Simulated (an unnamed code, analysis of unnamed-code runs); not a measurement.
# A hop of H in Ga2S3 (Cc), charge +1, part 2 of 2

How high is the barrier when H changes place in Ga2S3 (Cc)? The case: H turning about S, charge +1, in a cell of 80 host atoms with 1 H put in.

unnamed code; plane-wave PAW DFT, PBEsol; relaxation of all atoms of a defect supercell at fixed charge in a uniform background; PAW set soft_1.

So far: Set-up; Relaxation of the start point, charge +1.

**3. Relaxation of the end point, charge +1**

The end point is relaxed in the same cell and settings, so that the two energies compare. Atoms more than 3.2 Å from the middle of the hop start where the first relaxation left them, the nearer ones on or close to their ideal places, with small random displacements.

Input file qp1.end/input.yaml:

```yaml
crystal:
  lattice:
    - [11.12325458, -6.39417215, -0.00857519]
    - [11.12325458, 6.39417215, -0.00857519]
    - [-7.20922808, 0.0, 12.01150256]
  atoms:
    - { symbol: Ga, position: [0.36531747, 0.42865652, 0.18736752] }
    - { symbol: Ga, position: [0.43205742, 0.36526912, 0.44032607] }
[... 21 atom lines left out ...]
    - { symbol: Ga, position: [0.27656293, 0.6798362, 0.43578876] }
[... 1 atom line left out ...]
    - { symbol: S, position: [0.28419598, 0.87858358, 0.49881702] }
[... 4 atom lines left out ...]
    - { symbol: Ga, position: [0.36704528, 0.93444844, 0.69236766] }
[... 3 atom lines left out ...]
    - { symbol: S, position: [0.37779784, 0.78153105, 0.74743036] }
[... 3 atom lines left out ...]
    - { symbol: S, position: [0.45837016, 0.54501877, 0.50855053] }
[... 6 atom lines left out ...]
    - { symbol: S, position: [0.78345458, 0.37689356, 0.49774224] }
[... 13 atom lines left out ...]
    - { symbol: S, position: [0.54501877, 0.45837016, 0.75855053] }
[... 7 atom lines left out ...]
    - { symbol: S, position: [0.62003697, 0.70421006, 0.4935435] }
[... 4 atom lines left out ...]
    - { symbol: Ga, position: [0.68146542, 0.77761027, 0.68580096] }
[... 3 atom lines left out ...]
    - { symbol: S, position: [0.70311245, 0.61944407, 0.74340278] }
[... 3 atom lines left out ...]
    - { symbol: H, position: [0.548786, 0.572546, 0.595501] }
total_charge: 1
basis:
  ecutwfc: 420
  xc_grid: 2
hamiltonian:
  xc: pbesol
  pseudopotentials: { kind: paw, paw: { folder: soft_1 }, xc_functional: pbe }
kpoints:
  mp_grid: { grid: [1, 1, 1], shift: [0.25, 0.25, 0.25] }
scf:
  occupations: { method: fixed }
  max_iter: 100
output:
  forces: true
relax:
  f_tol: 0.02
  max_steps: 70
  random_displacement: { amplitude: 0.01, seed: 3661 }
```

The run is started by

```bash
$ dft run input.yaml --threads 4 --pin off --max-ram 8478MiB --backend cpu --events-out ev --progress --plain --runs-dir out
```

Numbers of over 12 decimals in the logs are rounded to 6 here.

Output:

```text
[...]
Crystal: 81 atoms, lattice volume = 1707.822 Å³
Basis set: ecut = 420 eV, 33433 PW (Γ), exchange–correlation on 180×180×192 points (8 copies of the dense FFT grid, shifted against one another)
Bands: 433, of which v1, the nominal top of the filled ones, is band 352 counted from 1 (351 counted from 0)
Symmetry: 1 space group operations
k-points: 1
[...]
SCF iter   1: F=—  HF=-162343.895958 eV  |F-HF|=—  |Δ(HF+E_count)|=         —  Δρ=5.36e-2  dr2=3.21e1  ethr=3.10e-3  ⟨swp⟩=6.0  Hψ=1681  notcnv=0  defer=77
[...]
SCF iter   9: F=-162333.046491 eV  HF=-162333.046498 eV  |F-HF|=6.83e-6  |Δ(HF+E_count)|=   1.83e-5  Δρ=1.61e-5  dr2=4.70e-6  ethr=1.42e-9  ⟨swp⟩=5.0  Hψ=1523  notcnv=0
SCF 1 converged in 9 iterations: F = -162333.046491 eV  dr2 = 4.70e-6
[...]
max |Σ_I F_I| component: 9.50e-5 eV/Å
--- Relaxed structure (13 steps of the walk, 13 accepted, 0 SCFs on fresh bases) ---
  F+E_penalty+E_count = -162334.15231707 eV   max|allowed force component| = 9.356e-3 eV/Å
  atoms:
    - { symbol: Ga, position: [0.366474, 0.429086, 0.187754] }
    - { symbol: Ga, position: [0.434498, 0.347258, 0.433105] }
[...]
- { symbol: Ga, position: [0.269435, 0.688545, 0.436301] }
    [... 1 atom left out ...]
    - { symbol: S, position: [0.285387, 0.878975, 0.499150] }
[...]
- { symbol: Ga, position: [0.368193, 0.934912, 0.692705] }
[...]
- { symbol: S, position: [0.377013, 0.784035, 0.747326] }
[...]
- { symbol: S, position: [0.462527, 0.535330, 0.497392] }
    [... 20 atoms left out ...]
    - { symbol: S, position: [0.539709, 0.465475, 0.745781] }
    [... 7 atoms left out ...]
    - { symbol: S, position: [0.621269, 0.704656, 0.493956] }
    [... 8 atoms left out ...]
    - { symbol: S, position: [0.706883, 0.619747, 0.743181] }
    [... 3 atoms left out ...]
    - { symbol: H, position: [0.464879, 0.550898, 0.603952] }
[key lines of the parts left out:]
SCF converged after 5 iterations
Free energy (F): -162334.152317 eV
Fermi energy:    5.548128 eV
```

It took 7.9 min on 4 threads of Arm Neoverse V1, shared host; peak memory 3.5 GiB; 31 min of CPU time.

The steps of the relaxation:

```
step  energy less that of the first step (eV)  largest force component (eV/Å)
   1                                   0.0000                          1.9742
   2                                  -0.5722                          0.7000
   3                                  -0.7651                          0.9286
   4                                  -0.8778                          0.6235
   5                                  -0.9870                          0.4525
   6                                  -1.0525                          0.3325
   7                                  -1.0845                          0.2535
   8                                  -1.0975                          0.3031
   9                                  -1.0988                          0.4423
  10                                  -1.1050                          0.0252
  11                                  -1.1050                          0.0253
  12                                  -1.1056                          0.0224
  13                                  -1.1058                          0.0094
```

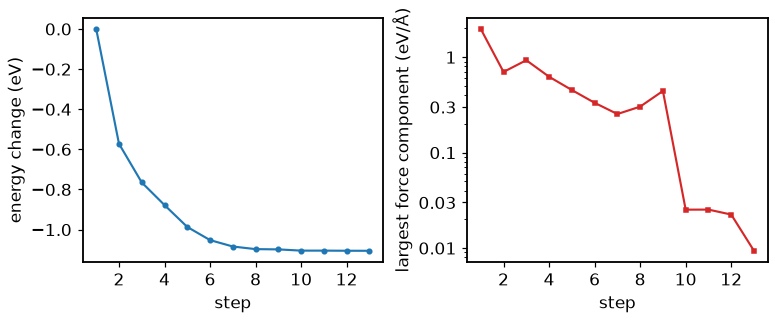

Energy and largest force along the relaxation.

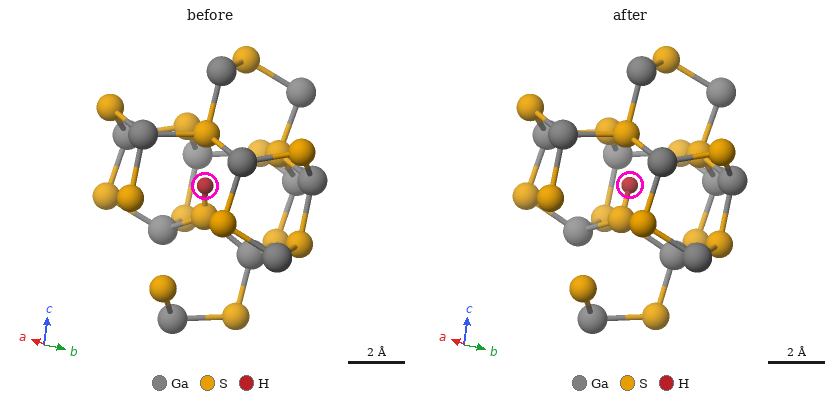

Before and after: the atoms that start within 5 Å of the centre. H81, which moves most, is ringed if it is among them.

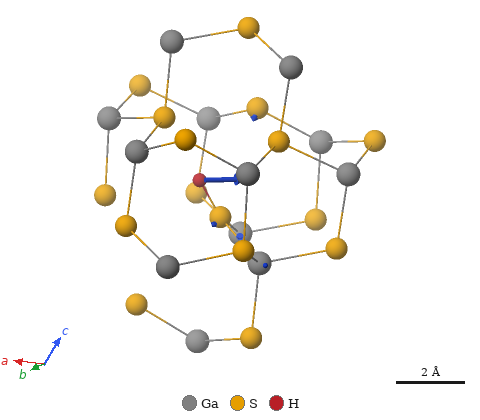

Displacements in the relaxation from the typed sites near the centre, scaled; the longest in the cell stands for 1.30 Å.

The atoms that moved most (Å, from the sites as typed, ahead of the random displacement):

```
atom      dx      dy      dz  length
 H81  -1.235   0.398   0.102   1.301
 S60   0.112   0.079  -0.154   0.206
 Ga2  -0.121  -0.131  -0.087   0.198
 S39   0.019  -0.089  -0.135   0.162
Ga24   0.014   0.101   0.005   0.102
 S77   0.047  -0.022  -0.003   0.052
 S35   0.020   0.021  -0.002   0.029
 S29   0.019  -0.007   0.000   0.020
```

Neighbours of H81 at the end:

```
atom  distance (Å)
 S39         1.403
 S60         2.292
 Ga2         2.704
 S35         2.741
Ga24         2.985
 S77         3.168
Ga11         3.229
  S6         3.437
```

Numbers from this step:

| Item | Value |
| --- | --- |
| free energy | -162334.1523 eV |
| r.m.s. move of the farther half of the atoms | 0.02566 Å |
| largest move from the ideal geometry of this structure, a common shift of the far atoms taken out | 1.318 Å |

The relaxation gained 1.106 eV and ended with a largest force component of 0.0094 eV/Å. The end lies within 1 meV of the start.

**4. No path, charge +1**

Analysis of the runs above: comparison of two relaxed ends, PBEsol; PAW set soft_1.

It gives:

```yaml
outcome: both ends relax to one structure
largest_difference: 0.01889 Å
energy_difference: -1.95e-4 eV
```

**5. Summary of results**

```yaml
outcome: both ends relax to one structure
```

Start and end relaxed into one structure, so no band was run. The largest move in the relaxations was 1.3 Å. This doesn't show that a second stable place is lacking: the end was set up from the relaxed start, and an atom can slide across on the way. What this leaves open: one k-point off the zone centre stands for the whole zone.

[Logs are printed without paths, hosts, clocks, repeated set-up lines and the standing remarks that a program may print on its own settings, such as how far it seeks lower states.]

[Hosts, paths, dates, database ids (printed as entryN), source tags and the programs' standing remarks are cut or masked in the printed files.]
